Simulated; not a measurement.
## A point defect in Ga2O3: an electron-density study

Supercell: a = 7.31 Å, b = 7.31 Å, c = 7.31 Å, α = 86.29°, β = 86.29°, γ = 86.29°.

The calculation used DFT PBE, scalar-relativistic, plane waves, PAW.

Core electrons are frozen (PAW), so the maps are meaningful between the atoms, not at the nuclei.

## 1. The defect

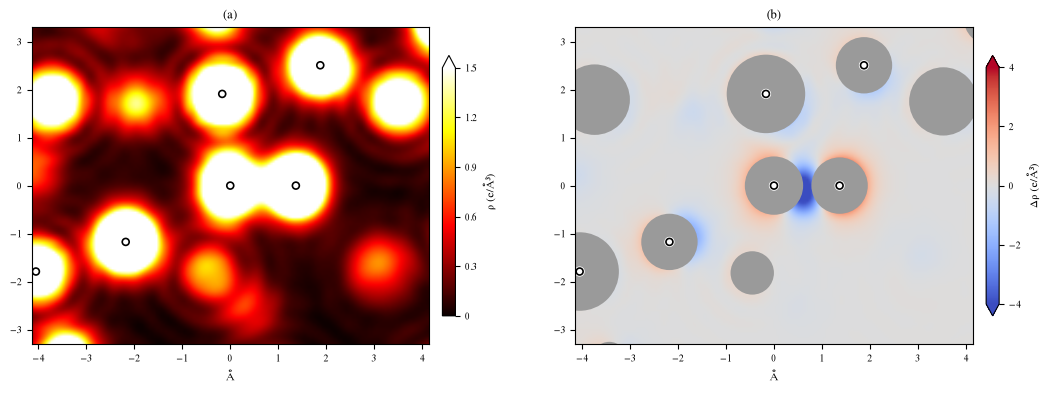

A point defect in Ga2O3, in a 40-site supercell (partly relaxed, largest force 0.30 eV/Å): (a) valence pseudo-density and (b) its difference from the perfect crystal, on a plane through the defect site (centre) and two of its neighbours; periodic copies of the defect may show near the edges. Circles mark nuclei; grey discs cover the cores in (b).

Host space group R-3c; k mesh 3×3×3, Gaussian smearing of 0.05 eV; spin-polarised. The host cell comes from a database of computed structures, not from a measurement. Periodic copies of the defect are only 7.3 Å apart, so its states may overlap. The defect started at one place with small seeded moments; other sites and spin states weren't tried.

Which defect is it: interstitial Li, interstitial H or interstitial N?

Interstitial N: the cell holds an extra atom off the host sites. Counted by group (filled d shells left out), the cell holds 5 valence electrons more than the perfect one.

## 2. Spin

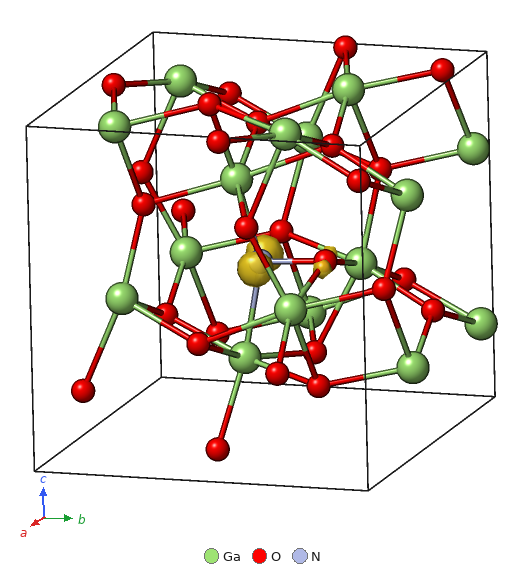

Interstitial N in Ga2O3 (40-site supercell, partly relaxed, largest force 0.30 eV/Å). Spin density (up less down): yellow surfaces at +0.4, none at −0.4 e/Å³, in the supercell (defect at the centre) seen at an oblique angle.

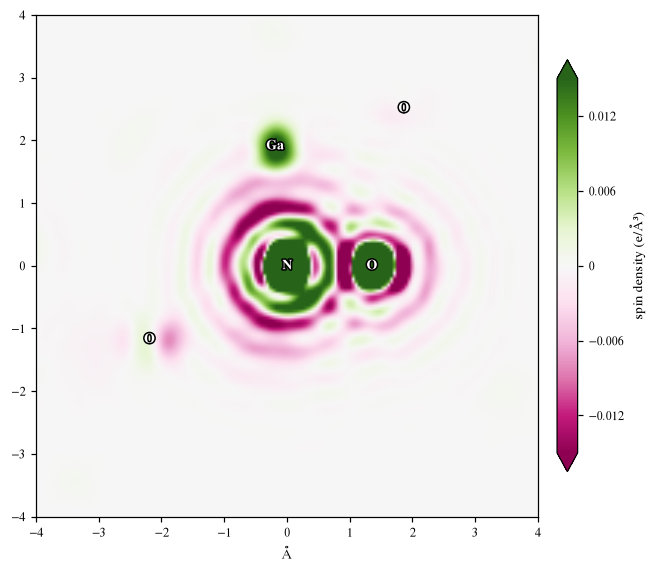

Also shown: a map on a plane through the defect site (centre) and two of its neighbours; periodic copies of the defect may show near the edges.

How large is the moment, and where does it sit?

The supercell carries 1.0 μB.
The unpaired spin is localised: over 95 % of it stands above the even share that like atoms far from the site hold, and about 85 % lies on the four atoms within 2.0 Å of the site, out of 41. The largest shares are on the N atom at the site (65 %) and one O atom 1.4 Å from the site (20 %).
Shares are sums over atomic cells sized by the Bader volumes, so neighbours' cells catch the tails of the central atom's orbitals, and their own moments can be near zero or opposite.

## 3. States near the Fermi level

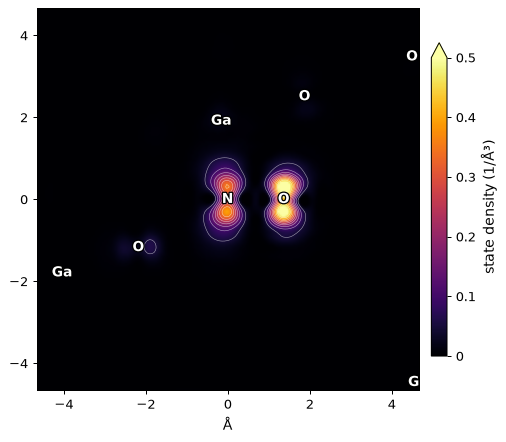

Interstitial N in Ga2O3 (40-site supercell, partly relaxed, largest force 0.30 eV/Å). Density of the Kohn–Sham states between −0.98 and −0.57 eV from the Fermi level (set midway between the highest filled and lowest empty level), scaled to one electron: a map on a plane through the defect site (centre) and two of its neighbours; periodic copies of the defect may show near the edges.

Describe this state.

The summed density of these states is localised: about 90 % of it stands above the even share that like atoms far from the site hold, and about 70 % lies on the four atoms within 2.0 Å of the site, out of 41. The largest shares are on the N atom at the site (35 %) and one O atom 1.4 Å from the site (30 %).
Shares are sums over atomic cells sized by the Bader volumes.
Projected on a minimal set of atomic orbitals, a measure other than the cells, its character is O 2p (55 %) and N 2p (35 %).
The window holds 3 spin-orbitals, filled.
The perfect supercell's gap on this k mesh is 2.8 eV (semilocal functionals narrow gaps, and a coarse mesh can miss the band edges).

## 4. Another window

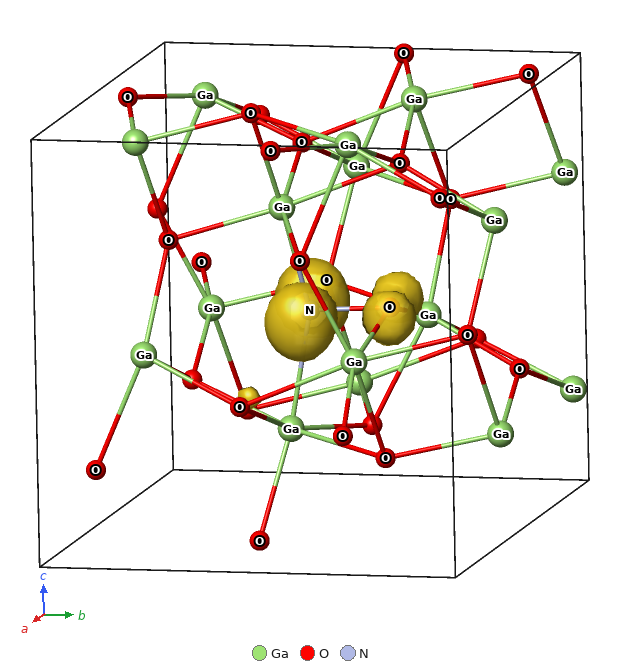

*Interstitial N in Ga2O3 (40-site supercell, partly relaxed, largest force 0.30 eV/Å). Density of the Kohn–Sham states between +0.57 and +0.73 eV from the Fermi level (set midway between the highest filled and lowest empty level), scaled to one electron: yellow surface at 0.08 1/Å³, in the supercell (defect at the centre) seen slightly off an axis.*

Is this a localised defect state, and where does it sit?

The state is localised: about 95 % of it stands above the even share that like atoms far from the site hold, and about 75 % lies on the four atoms within 2.0 Å of the site, out of 41. The largest shares are on the N atom at the site (55 %) and one O atom 1.4 Å from the site (20 %).
Shares are sums over atomic cells sized by the Bader volumes.
Projected on a minimal set of atomic orbitals, a measure other than the cells, its character is N 2p (60 %) and O 2p (30 %).
The window holds 1 spin-orbital, empty, all of one spin.
The perfect supercell's gap on this k mesh is 2.8 eV (semilocal functionals narrow gaps, and a coarse mesh can miss the band edges).

## 5. Changing the charge

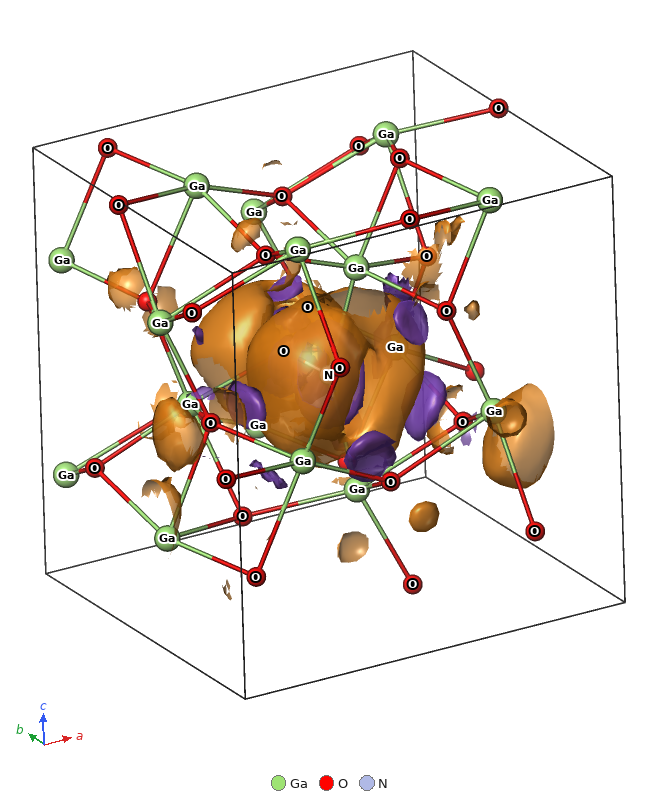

Interstitial N in Ga2O3 (40-site supercell, charge −1 at the neutral defect's positions). Change of density from the neutral defect, for each electron added, positive where density is gained: orange surfaces at +0.008 and purple ones at −0.008 1/Å³, in the supercell (defect at the centre) seen at an oblique angle (the regions close to the nuclei are left out). Cores are masked to 0.8 Å (Ga), 0.6 Å (O) and 0.6 Å (N).

Host space group R-3c; k mesh 3×3×3, Gaussian smearing of 0.05 eV; spin-polarised; the charge is compensated by a uniform background, with no correction for the cell's size. The N atom has relaxed 1.5 Å away from where it was put; distances are from its end position. The host cell comes from a database of computed structures, not from a measurement. Periodic copies of the defect are only 7.3 Å apart, so its states may overlap. The defect started at one place with small seeded moments; other sites and spin states weren't tried.

Where does the charge come from or go?

The map is the change of the whole density, so it holds the host's screening as well as the carrier: about 30 % of it stands above the even share that like atoms far from the site hold, and about 35 % lies on the four atoms within 2.0 Å of the site, out of 41. The largest shares are on the N atom at the site (20 %) and one O atom 1.4 Å from the site (10 %).
Shares are sums over atomic cells sized by the Bader volumes.
The moment goes from 1.0 to 0.1 μB.
The moment changes by about one μB, so the electron added is of one spin; this alone doesn't say whether it belongs to the defect or to a host band.

Cost: 4 timed runs behind this (inputs of 40 to 41 atoms) needed 16 s to 10 min of wall time each, on 4 threads of Arm Neoverse N1. Launch command: `dft run input.yaml --threads 4 --pin off --max-ram 10240MiB --backend cpu --events-out ev --progress --plain --runs-dir out`. The machines were shared with other jobs. The program was a development build.
